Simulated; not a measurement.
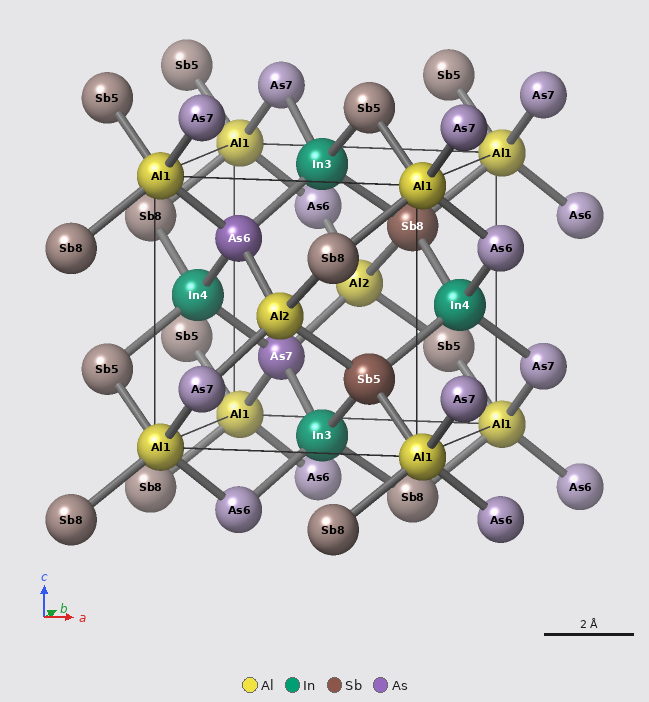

Fig. 1: The structure (ball-and-stick view of the cell of the calculation, set on other vectors, seen slightly off an axis; neighbours outside the cell are drawn fainter; atoms are numbered from 1 in the order of the input). Near neighbours in the crystal (not all of them lie inside the picture): Al has 2 As at 2.54 Å and 2 Sb at 2.69 Å; In has 2 As at 2.70 Å and 2 Sb at 2.81 Å; Sb has 2 Al at 2.69 Å and 2 In at 2.81 Å; As has 2 Al at 2.54 Å and 2 In at 2.70 Å.

Run report: AlInSbAs, single-point calculation

System: AlInSbAs (P222₁, 8 atoms in the cell).
Method: DFT, PBE, plane waves, PAW, no spin polarisation.

The structure derives from a Materials Project entry. Figures and captions count atoms from 1; the log counts them from 0 in places.

## What the program printed
```
scf.n_extra_bands = 4 over 46 filled bands (N_el = 92.0): the run solves 50 bands
Engine: dft, x86_64-unknown-linux-gnu
Pseudopotentials: kind: paw
Pseudopotential: Al, paw, valence charge 3, recommended cutoff 420 eV (normal), Al.paw
Pseudopotential: In, paw, valence charge 13, recommended cutoff 420 eV (normal), In.paw
Pseudopotential: Sb, paw, valence charge 15, recommended cutoff 420 eV (normal), Sb.paw
Pseudopotential: As, paw, valence charge 15, recommended cutoff 420 eV (normal), As.paw
Functional definition: PBE
  parameter kappa = 0.804
  parameter beta = 0.06672455060314922
  exchange = pbe_x(kappa = kappa, mu = beta*pi^2/3)
  correlation = pbe_c(beta = beta)
Crystal: 8 atoms, lattice volume = 236.814 Å³
Basis set: ecut = 420 eV, 4649 PW (Γ), exchange–correlation on 90×90×90 points (8 copies of the dense FFT grid, shifted against one another)
Bands: 50, of which v1, the nominal top of the filled ones, is band 46 counted from 1 (45 counted from 0)
Symmetry: 4 space group operations
Space group: P2221 (ITA 17), of the structure as read, at distance tolerance 6.2e-5 Å
k-points: 8 of 27 (time reversal used)
Non-local potential: Al, projectors of the file, l = 0: 2, l = 1: 2, l = 2: 1
Non-local potential: In, projectors of the file, l = 0: 2, l = 1: 2, l = 2: 2, l = 3: 2
Non-local potential: Sb, projectors of the file, l = 0: 2, l = 1: 2, l = 2: 2, l = 3: 2
Non-local potential: As, projectors of the file, l = 0: 2, l = 1: 2, l = 2: 3, l = 3: 1
PAW form: soft (Blöchl's): semilocal exchange-correlation on the pseudo side does not see the compensation charge
PAW one-centre angular grid: Al, 110 points (default); XC on 64 Gauss nodes
PAW one-centre angular grid: In, 590 points (default); XC on 64 Gauss nodes
PAW one-centre angular grid: Sb, 590 points (default); XC on 64 Gauss nodes
PAW one-centre angular grid: As, 590 points (default); XC on 64 Gauss nodes
Initial density: superposition of atomic densities (neutral atoms: chi_scale 0, normalization atom), corrected by the library's trained network
Initial wavefunctions: pseudopotential atomic-orbital guess
Functional: x = pbe(κ = 0.804, μ = 0.2195149727645171), c = pbe(β = 0.06672455060314922)
SCF iter   1: F=—  HF=-34953.614507 eV  |F-HF|=—  |Δ(HF+E_count)|=         —  Δρ=1.70e-3  dr2=1.35e-2  ethr=1.77e-3  ⟨swp⟩=6.8  Hψ=1646  notcnv=0
preconditioner: auto → Resta (q_TF=auto, 2.331 Å⁻¹)  ε∞=3.8  [insulator: Δε(μ)=0.043 eV  Ē_g=10.444 eV  σ=0.010 eV  W_gap=1.00  n_scr=56 (ndim 8)  ℏωp=17.4 eV  f_vac=0.058  D(μ)=0.09/eV (n_scr^D=0)  ε∞_Penn≈3.8]
SCF iter   2: F=—  HF=-34953.607151 eV  |F-HF|=—  |Δ(HF+E_count)|=   7.36e-3  Δρ=8.23e-4  dr2=3.15e-3  ethr=1.46e-5  ⟨swp⟩=2.8  Hψ=754  notcnv=0
SCF iter   3: F=—  HF=-34953.606736 eV  |F-HF|=—  |Δ(HF+E_count)|=   4.15e-4  Δρ=3.17e-4  dr2=3.31e-4  ethr=3.42e-6  ⟨swp⟩=2.4  Hψ=643  notcnv=0
SCF iter   4: F=—  HF=-34953.606758 eV  |F-HF|=—  |Δ(HF+E_count)|=   2.18e-5  Δρ=1.20e-4  dr2=5.62e-5  ethr=3.60e-7  ⟨swp⟩=2.0  Hψ=603  notcnv=0
SCF iter   5: F=—  HF=-34953.606761 eV  |F-HF|=—  |Δ(HF+E_count)|=   2.81e-6  Δρ=3.46e-5  dr2=4.65e-6  ethr=6.11e-8  ⟨swp⟩=2.0  Hψ=768  notcnv=0
SCF iter   6: F=—  HF=-34953.606765 eV  |F-HF|=—  |Δ(HF+E_count)|=   4.38e-6  Δρ=1.82e-5  dr2=7.83e-7  ethr=5.06e-9  ⟨swp⟩=2.0  Hψ=768  notcnv=0
SCF iter   7: F=-34953.606766 eV  HF=-34953.606766 eV  |F-HF|=1.14e-7  |Δ(HF+E_count)|=   8.03e-7  Δρ=4.69e-6  dr2=5.79e-8  ethr=1.09e-10  ⟨swp⟩=3.4  Hψ=1749  notcnv=0
SCF 1 converged in 7 iterations: F = -34953.606766 eV  dr2 = 5.79e-8
  greatest PAW one-centre occupation: 0.999 electrons in one spin orbital (limit 2), on the As atom at site 5 (counted from 0), in its partial waves of l = 2
```

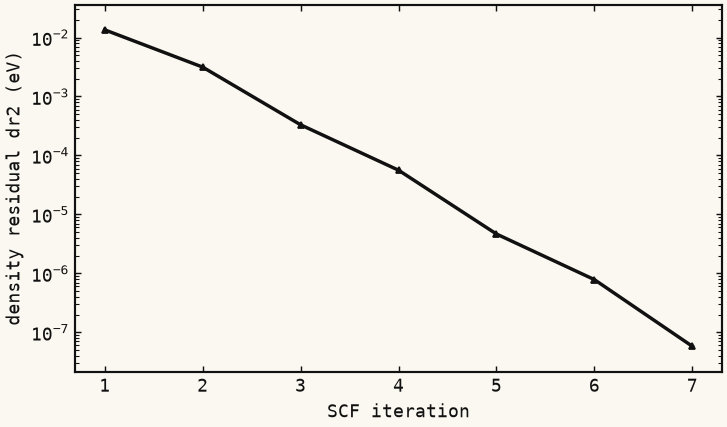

Fig. 2: Convergence of the self-consistent field: density residual dr2 against the SCF iteration. The residual falls at every step.

```
SCF converged after 7 iterations
Free energy (F): -34953.606766 eV
Harris-Foulkes:  -34953.606766 eV  (|F-HF|=1.14e-7)
Internal energy: -34953.606765 eV  (E = F + TS)
E sigma→0 (E₀):  -34953.606766 eV
Entropy (-TS):   -0.000001 eV (-0.000 meV/atom)
Fermi energy:    6.618916 eV
--- Per-component energies (eV) ---
  E_band       = -1092.564298
  E_kinetic    = 1149.273246
  E_local      = -10956.579371  (includes V_loc(G=0)·N_el)
  E_nonlocal   = 140.642199
  E_hartree    = 5162.502450
  E_xc         = -942.326744
  E_vxc        = -603.679659  (∫ρ·V_xc dr)
  E_paw        = -22070.170806  (= ΣΔE_a)
  E_vpaw       = -1147.219864  (= ΣTr[D̂ρ^β])
  E_aug_tail   = 0.000060  (compensation charges beyond the density's cutoff)
  E_ewald      = -7436.947799
  E_smearing   = -0.000001  (= −TS)
  E_closure    = 0.000000  (closes the sum)
  Σ components = -34953.606766   (vs F -34953.606766, Δ=0.00e0)
--- Forces (eV/Å), atoms counted from 1 ---
  atom   1  Al    -0.00706293    -0.00706293     0.00000000
  atom   2  Al     0.00706293     0.00706293     0.00000000
  atom   3  In     0.00679610     0.00679610     0.00000000
  atom   4  In    -0.00679610    -0.00679610     0.00000000
  atom   5  Sb    -0.00000000     0.00000000    -0.00270065
  atom   6  As    -0.00000000     0.00000000    -0.00659470
  atom   7  As    -0.00000000     0.00000000     0.00659470
  atom   8  Sb    -0.00000000    -0.00000000     0.00270065
  max |Σ_I F_I| component: 1.79e-16 eV/Å
--- Stress (GPa, compression-positive) ---
       -0.036766      -0.002820       0.000000
       -0.002820      -0.036766      -0.000000
        0.000000      -0.000000      -0.062120
  P = ⅓ Tr σ = -0.0452 GPa (-0.452 kbar)
--- Band table (eV; the first three rows and the last of 8) ---
  k-point 0: bands = ["-28.4664", "-28.4658", "-28.4608", "-28.4608", "-28.4518", "-28.4515", "-28.4491", "-28.4490", "-28.4425", "-28.4423", "-21.6365", "-21.6341", "-21.6309", "-21.6296", "-21.6130", "-21.6113", "-21.6090", "-21.6071", "-21.6001", "-21.5985", "-7.8629", "-7.8375", "-7.8366", "-7.7783", "-7.7736", "-7.7463", "-7.7424", "-7.7235", "-7.7180", "-7.7060", "-4.7206", "-3.5227", "-2.5701", "-1.9352", "0.9467", "0.9674", "1.0086", "4.0961", "4.3026", "4.3060", "4.3796", "4.3814", "4.5281", "6.3528", "6.4981", "6.5945", "6.6433", "7.6330", "7.8361", "8.1769"]
  k-point 1: bands = ["-28.4663", "-28.4659", "-28.4608", "-28.4607", "-28.4518", "-28.4516", "-28.4491", "-28.4491", "-28.4425", "-28.4423", "-21.6360", "-21.6346", "-21.6306", "-21.6299", "-21.6122", "-21.6109", "-21.6094", "-21.6080", "-21.5999", "-21.5988", "-7.8651", "-7.8388", "-7.8378", "-7.7786", "-7.7739", "-7.7464", "-7.7422", "-7.7224", "-7.7179", "-7.7053", "-4.4462", "-3.8233", "-2.5008", "-2.2674", "1.0896", "1.1371", "1.9959", "3.7231", "3.7711", "3.7980", "3.9935", "4.4219", "4.6381", "4.6797", "5.7829", "5.8289", "8.0274", "8.4442", "8.8345", "9.2468"]
  k-point 2: bands = ["-28.4664", "-28.4658", "-28.4608", "-28.4608", "-28.4518", "-28.4515", "-28.4491", "-28.4490", "-28.4425", "-28.4423", "-21.6365", "-21.6341", "-21.6309", "-21.6296", "-21.6130", "-21.6112", "-21.6090", "-21.6072", "-21.6001", "-21.5985", "-7.8518", "-7.8345", "-7.8243", "-7.7878", "-7.7837", "-7.7583", "-7.7369", "-7.7242", "-7.7188", "-7.7092", "-4.5140", "-3.5088", "-3.0795", "-1.8991", "1.0734", "1.0920", "2.0269", "3.6964", "3.8358", "3.8699", "3.9268", "4.3093", "4.6071", "4.6861", "5.8281", "5.9151", "7.9646", "8.5046", "8.8960", "9.2694"]
  k-point 7: bands = ["-28.4662", "-28.4660", "-28.4608", "-28.4608", "-28.4517", "-28.4516", "-28.4491", "-28.4491", "-28.4424", "-28.4424", "-21.6357", "-21.6349", "-21.6305", "-21.6301", "-21.6119", "-21.6110", "-21.6092", "-21.6083", "-21.5996", "-21.5990", "-7.8486", "-7.8427", "-7.8153", "-7.8061", "-7.7746", "-7.7670", "-7.7329", "-7.7265", "-7.7137", "-7.7090", "-4.1177", "-3.8496", "-2.7292", "-2.4599", "1.1558", "1.2585", "1.4098", "2.1223", "4.1199", "4.3432", "4.5873", "4.8946", "5.1542", "5.3061", "5.8495", "6.0330", "7.5573", "8.3181", "8.6214", "8.9411"]
```

This output came from the following input.

## Input
```yaml
crystal:
  lattice:
    - [4.3681522468, -4.3681522468, 0.0]
    - [4.3732299841, 4.3732299841, 0.0]
    - [0.0, 0.0, 6.1983767139]
  atoms:
    - { symbol: Al, position: [0.0, 0.021966167, 0.0] }
    - { symbol: Al, position: [0.5, 0.478033833, 0.0] }
    - { symbol: In, position: [0.0, 0.4871963386, 0.5] }
    - { symbol: In, position: [0.5, 0.0128036614, 0.5] }
    - { symbol: Sb, position: [0.25, 0.75, 0.2279118261] }
    - { symbol: As, position: [0.75, 0.25, 0.2313010819] }
    - { symbol: As, position: [0.25, 0.25, 0.7686989181] }
    - { symbol: Sb, position: [0.75, 0.75, 0.7720881739] }
basis:
  ecutwfc: 420
kpoints:
  mp_grid: { grid: [3, 3, 3] }
hamiltonian:
  xc: pbe
scf:
  occupations: { method: gaussian, width: 0.01 }
  n_extra_bands: 4
output:
  forces: true
  eigenvalues: true
  stress: true
```

Command:
```bash
dft run input.yaml --threads 1 --pin off --max-ram 2560MiB --backend cpu --events-out ev --progress --plain --runs-dir out
```

## Results in brief

```json
{"quantity": "outcome", "value": "converged"}
{"quantity": "space group (tolerance 0.01 Å)", "value": "P222₁ (17)"}
{"quantity": "electrons treated", "value": "92"}
{"quantity": "free energy", "value": "−34953.6068 eV"}
{"quantity": "Fermi energy", "value": "6.619 eV"}
{"quantity": "gap on the k-point mesh", "value": "0.05 eV"}
{"quantity": "pressure", "value": "−0.05 GPa"}
{"quantity": "largest force (length of the vector)", "value": "0.010 eV/Å"}
{"quantity": "hardware", "value": "1 thread of Intel Xeon (Granite Rapids), 64 GiB of memory available, shared host"}
{"quantity": "wall time", "value": "5.1 s"}
{"quantity": "peak memory", "value": "0.48 GiB"}
```

## Notes

Settings chosen away from the usual ones: kpoints.mp_grid.grid set to [3, 3, 3] (from [6, 6, 6]); scf.n_extra_bands set to 4. These settings are looser than, or depart from, a standard set-up, so the numbers are not reference values for this system.
